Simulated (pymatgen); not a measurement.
# Diffraction lines of ZnSb

ZnSb is orthorhombic, space group Pbca (No. 61). The X-ray powder pattern was calculated from the crystal structure from 1° to 40° for Cu Kα₁ radiation (1.5406 Å) (kinematic theory, neutral, spherical atoms, a B factor of 0.2 Å²). Lines under 0.5 % of the strongest are left out.

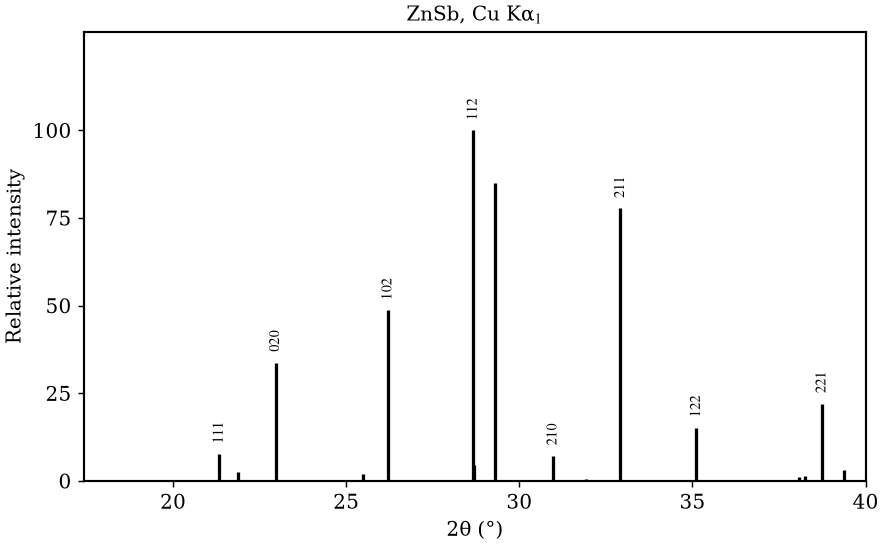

## Read from the plot

1. Which spacing of lattice planes gives the strongest line?
2. Where would the line at 29.30° stand with Cr Kα radiation (2.291 Å)?

## Answers

1. d = λ / (2 sin θ) = 1.5406 / (2 × sin 14.335°) = 3.111 Å; the planes are (112).
2. The spacing stays at 3.046 Å, so sin θ = 2.291 / (2 × 3.046) = 0.3761 and 2θ = 44.2°.

The run (pymatgen, X-ray powder pattern, ZnSb) took 1.4 s on 1 thread of Arm Neoverse V1, shared host.
